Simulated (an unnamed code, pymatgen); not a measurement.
# Lattice constants of FeB₄: measured and computed

FeB₄ (space group Pnnm, No. 58), with a = 4.579 Å, b = 5.298 Å and c = 2.999 Å, as measured (doi:10.1103/physrevlett.111.157002). The cell and the atoms were relaxed at zero pressure with six functionals in the unnamed code.

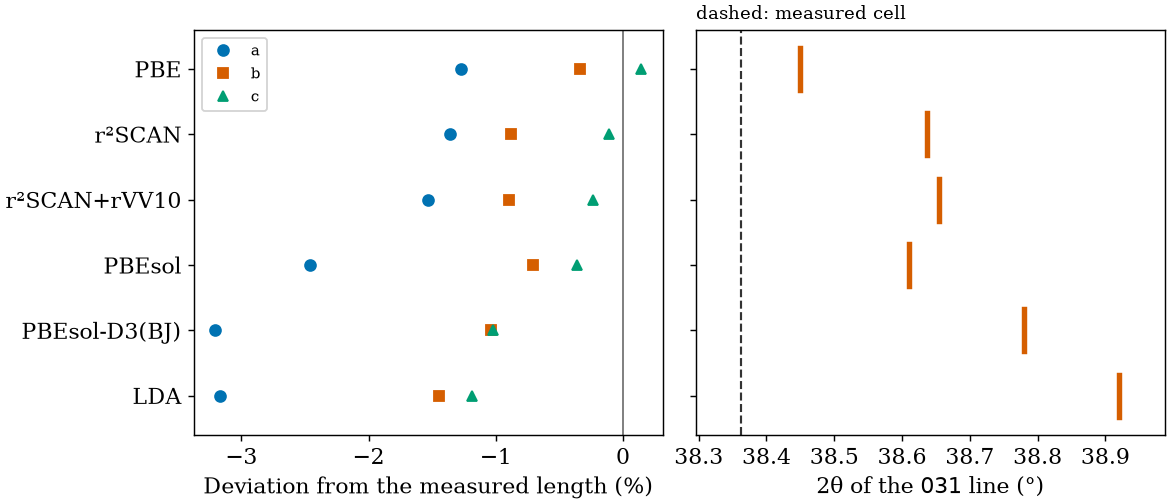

The volume deviates by −5.7 % with LDA, the smallest cell, to −1.5 % with PBE, the largest. LDA, PBEsol and PBE follow in their usual order: LDA binds most strongly, PBE least. The dispersion correction in PBEsol-D3(BJ) makes the cell's volume 1.8 % smaller than with PBEsol alone. Only with r²SCAN+rVV10 and r²SCAN does a magnetic moment remain. The spins were started parallel; another magnetic order, which wasn't tried, would change the cell. In a powder pattern that matters: with X-rays of 1 Å the (031) line stands at 38.36° for the measured cell and between 38.45° and 38.92° for the computed ones. The computed cells leave out thermal expansion and zero-point motion, which usually make a real cell slightly larger; the temperature of the measurement isn't recorded.

| functional | a (Å) | b (Å) | c (Å) | volume (%) |
| --- | --- | --- | --- | --- |
| measured | 4.579 | 5.298 | 2.999 |  |
| LDA | 4.433 | 5.222 | 2.963 | −5.7 |
| PBEsol-D3(BJ) | 4.432 | 5.243 | 2.968 | −5.2 |
| PBEsol | 4.466 | 5.261 | 2.988 | −3.5 |
| r²SCAN+rVV10 | 4.508 | 5.251 | 2.992 | −2.6 |
| r²SCAN | 4.516 | 5.252 | 2.996 | −2.3 |
| PBE | 4.520 | 5.280 | 3.003 | −1.5 |

What the underlying runs cost (FeB4), all on 4 threads of Arm Neoverse V1, shared host:

| program | run | level | atoms | k-mesh | cutoff | wall time |
| --- | --- | --- | --- | --- | --- | --- |
| pymatgen | X-ray powder pattern | – | – | – | – | 2 s |
| unnamed code | cell relaxation | PBEsol, spin-polarised | 10 | 7×6×11 | 420 eV | 1.7 min |
| unnamed code | cell relaxation | PBE, spin-polarised | 10 | 7×6×11 | 420 eV | 2 min |
| unnamed code | cell relaxation | LDA, spin-polarised | 10 | 7×6×11 | 420 eV | 1.8 min |
| unnamed code | cell relaxation | r2SCAN, spin-polarised | 10 | 7×6×11 | 500 eV | 4.2 min |
| unnamed code | cell relaxation | r2SCAN+rVV10, spin-polarised | 10 | 7×6×11 | 500 eV | 4.3 min |
| unnamed code | cell relaxation | PBEsol-D3(BJ), spin-polarised | 10 | 7×6×11 | 420 eV | 2 min |
